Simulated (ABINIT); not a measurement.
# Mg₂Si: electron bands

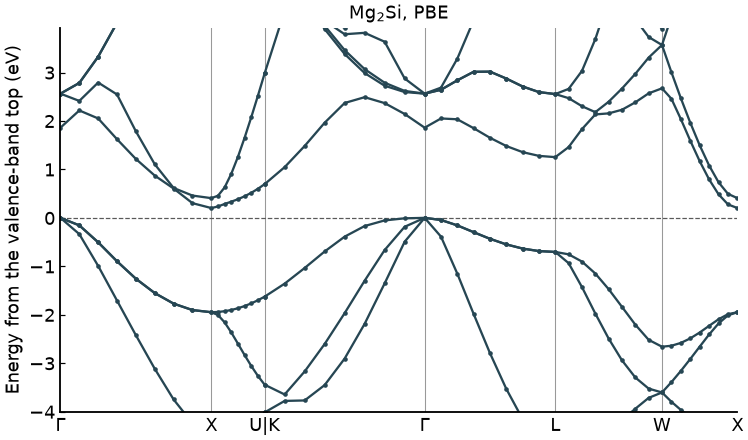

Mg₂Si in the cubic space group Fm3̄m; a = 6.350 Å. These bands were computed with PBE in ABINIT (a plane-wave cutoff of 1034 eV). Dots are the computed points. Zero is the top of the valence band.

Along this path the valence-band top lies at Γ and the conduction-band bottom at X. The gap between them is 0.20 eV and indirect; the smallest vertical gap is 1.86 eV, at Γ. PBE as a rule gives too small a gap, so the measured one is probably larger.

Wall times in the study that this comes from, which may hold more runs than are used here (ABINIT, PBE, Mg2Si, 3 atoms, cutoff 38 Ha), all on 4 MPI ranks of Arm Neoverse V1, shared host:

| run | k-mesh | wall time |
| --- | --- | --- |
| SCF | 6×6×6 | 12 s |
| bands | – | 19 s |

Each time is that of one step. Some steps read the files of earlier runs, which need not all be listed here.
